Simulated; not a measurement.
**CrTe2 (P-3m1): cell relaxations under several functionals in Python**

Aim: cell relaxations under several functionals, for CrTe2 (P-3m1), run from a script.

Program: an electronic-structure code, driven from Python. The levels of theory stand in the script. These are calculated values, not measurements.

**1. Starting point**

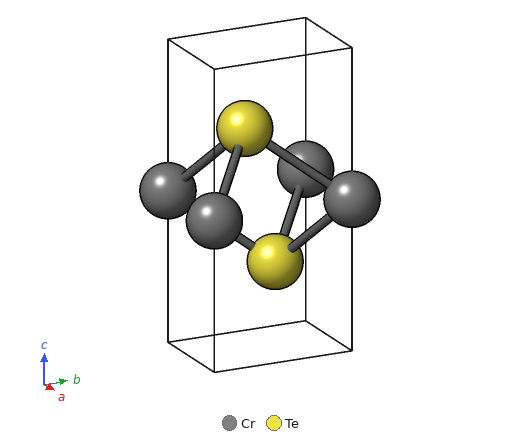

The starting structure, viewed slightly off an axis; chromium grey, tellurium yellow. Atoms on cell faces are repeated.

No structure file is read: the coordinates are typed or built in the script.

**2. The code**

crte2_lattice.py

```python
"""How the lattice of CrTe2 depends on the functional."""

import warnings

import dft as az
import numpy as np

def edges_and_angles(cell):
    cell = np.asarray(cell)
    a, b, c = np.linalg.norm(cell, axis=1)
    cosines = cell[1] @ cell[2] / (b * c), cell[0] @ cell[2] / (a * c), cell[0] @ cell[1] / (a * b)
    return (a, b, c, *np.degrees(np.arccos(cosines)))

warnings.simplefilter("ignore", az.DeckWarning)

vectors = np.array([
    [3.86325959, 0.0, 0.0],
    [-1.9316298, 3.34568095, 0.0],
    [0.0, 0.0, 6.19955321],
])
system = (
    az.Lattice.of(vectors)
    .atom("Cr", (0.0, 0.0, 0.5))
    .atom("Te", (1 / 3, 2 / 3, 0.25212453))
    .atom("Te", (2 / 3, 1 / 3, 0.74787547))
    .moments(Cr=3)
)

model = (
    system.calculation()
    .kpoints(spacing=0.19)
    .spin(az.SpinTreatment.COLLINEAR)
    .occupations("fermi_dirac")
    .relax(cell=True, force_tolerance=0.02)
)

levels = [("lda", "none"), ("pbesol", "none"), ("pbesol", "d3bj")]
print("level            a       b       c    alpha   beta  gamma  V/atom  steps")
for name, dispersion in levels:
    seen = []
    run = model.functional(name, dispersion=dispersion).session().plan()
    outcome = run.execute(on_event=lambda e: seen.append(e) if e["event"] == "relax_step" else None)
    cell = outcome.lattice.cell_ang
    label = name if dispersion == "none" else f"{name}+{dispersion}"
    print("{:13s} {:7.4f} {:7.4f} {:7.4f} {:6.2f} {:6.2f} {:6.2f}".format(label, *edges_and_angles(cell)), f"{abs(np.linalg.det(cell)) / len(outcome.lattice.sites):7.3f} {len(seen):5d}")
```

**3. Launch**

On the command line:

```console
$ python crte2_lattice.py
```

The program printed:

```text
level            a       b       c    alpha   beta  gamma  V/atom  steps
lda            3.7091  3.7091  5.8930  90.00  90.00 120.00  23.404     8
pbesol         3.7535  3.7535  5.9760  90.00  90.00 120.00  24.305     7
pbesol+d3bj    3.6770  3.6770  5.7835  90.00  90.00 120.00  22.572     7
```

Wall time 8.5 min (1 thread of Arm Neoverse V1, shared host); peak memory 0.63 GiB.

**4. The runs side by side**

One row for each of the 3 runs:

| run | functional | dispersion | energy (eV/atom) | final volume (Å³/atom) | pressure (GPa) | moment (μB/cell) | SCF cycles in all | CPU time (s) |
| --- | --- | --- | --- | --- | --- | --- | --- | --- |
| 1 | lda | none | -5659.2453 | 23.40 | -0.02 | 2.32 | 76 | 180 |
| 2 | pbesol | none | -5717.5633 | 24.31 | 0.01 | 2.39 | 69 | 170 |
| 3 | pbesol | d3bj | -5718.0893 | 22.57 | -0.01 | 2.34 | 71 | 170 |

Energies are free energies F = E - TS of the smeared occupations. Totals hang on functional and potentials, so only runs at one level compare.

**5. Path of the relaxation of run 1**

The steps of the relaxation:

```
step  E - E(step 1) (eV/cell)  largest force component (eV/Å)  pressure (GPa)  volume (Å³)
   1                   0.0000                          0.4273           -5.98        80.13
   2                  -0.1586                          0.4684            2.39        69.46
   3                  -0.1436                          0.5489            0.20        67.87
   4                  -0.1795                          0.0558           -0.81        71.27
   5                  -0.1828                          0.0158            0.01        70.15
   6                  -0.1829                          0.0019            0.03        70.18
   7                  -0.1829                          0.0010            0.01        70.21
   8                  -0.1805                          0.0012           -0.02        70.21
```

Step 1 is the start. Step 8 repeats the geometry before it on a plane-wave basis chosen anew for that cell, so its energy need not be comparable with the rows above. Step 3 was tried and not accepted.

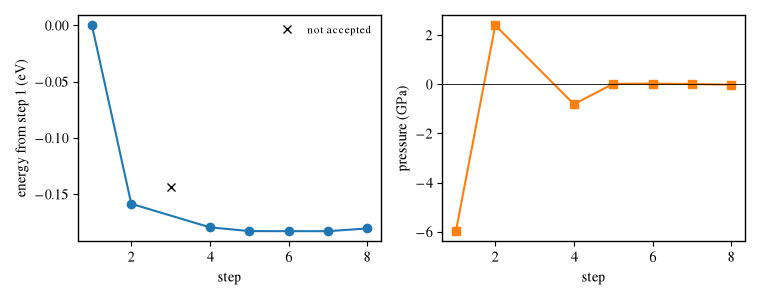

Energy and pressure along the relaxation.

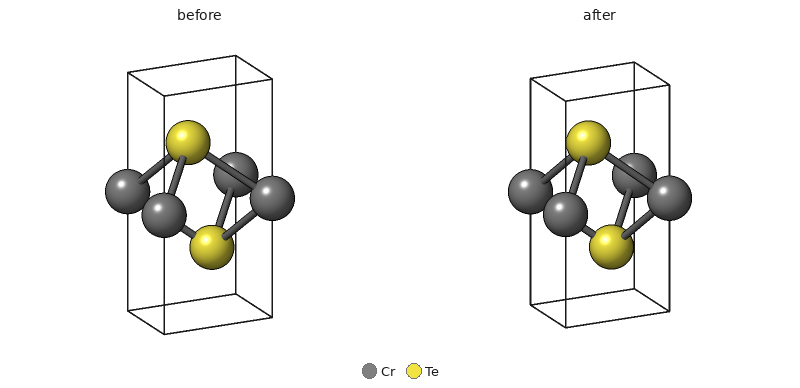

Before and after, at one scale.

|  | before | after | change |
| --- | --- | --- | --- |
| a (Å) | 3.863 | 3.709 | -4.0 % |
| b (Å) | 3.863 | 3.709 | -4.0 % |
| c (Å) | 6.200 | 5.893 | -4.9 % |
| volume (Å³/atom) | 26.71 | 23.40 | -12.4 % |
| shortest distance (Å) | 2.709 | 2.628 | -3.0 % |
| space group (0.01 Å) | P-3m1 | P-3m1 | same |

The run keeps the 12 symmetry operations of the start, so it could not have lowered the symmetry.

**6. Path of the relaxation of run 3**

The steps of the relaxation:

```csv
step,energy from step 1 (eV/cell),largest force component (eV/Å),pressure (GPa),volume (Å³)
1,0.0000,0.2076,-6.66,80.13
2,-0.2744,0.2456,-0.20,69.07
3,-0.2293,0.7113,0.86,65.21
4,-0.2877,0.0375,-0.07,67.93
5,-0.2881,0.0022,0.03,67.66
6,-0.2881,0.0006,0.00,67.72
7,-0.2856,0.0008,-0.01,67.72
```

Step 1 is the start. Step 7 repeats the geometry before it on a plane-wave basis chosen anew for that cell, so its energy need not be comparable with the rows above. Step 3 was tried and not accepted.

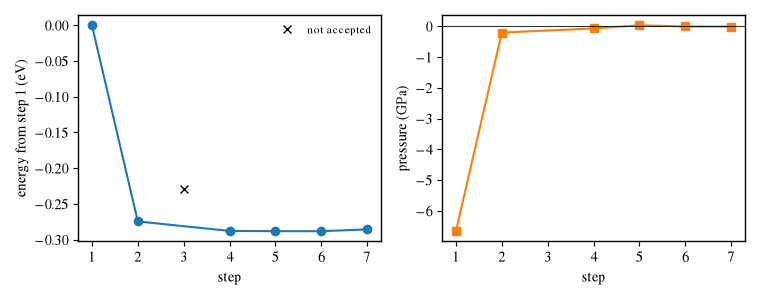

Energy and pressure along the relaxation.

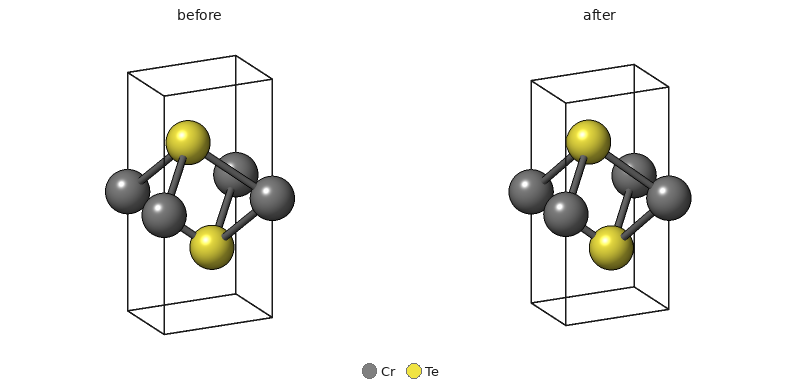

Before and after, at one scale.

|  | before | after | change |
| --- | --- | --- | --- |
| a (Å) | 3.863 | 3.677 | -4.8 % |
| b (Å) | 3.863 | 3.677 | -4.8 % |
| c (Å) | 6.200 | 5.783 | -6.7 % |
| volume (Å³/atom) | 26.71 | 22.57 | -15.5 % |
| shortest distance (Å) | 2.709 | 2.624 | -3.1 % |
| space group (0.01 Å) | P-3m1 | P-3m1 | same |

Forces and stress were held to the start's 12 operations: a distortion of lower symmetry was not tested.

**7. Results**

| quantity | value |
| --- | --- |
| runs compared | 3 |
| relaxed volume | 22.57 (pbesol d3bj) to 24.31 Å³/atom (pbesol) |

**Reading.** From smallest to largest: PBEsol+D3BJ (22.57 Å³ an atom, -15.5 % against the start), LDA (23.40 Å³ an atom, -12.4 % against the start) and PBEsol (24.31 Å³ an atom, -9.0 % against the start). The spread is 7.7 % in volume. In run 1, the volume shrank by 12.4 % over 5 moves, and the space group stayed P-3m1. In run 3, over 4 moves the cell shrank by 15.5 % in volume, and the space group stayed P-3m1. What to keep in mind:
- Without a Hubbard U or exact exchange, semilocal functionals often make such 3d compounds metallic or too weakly gapped.
- The structure comes from a database of computed cells and needn't be a stable or known phase.
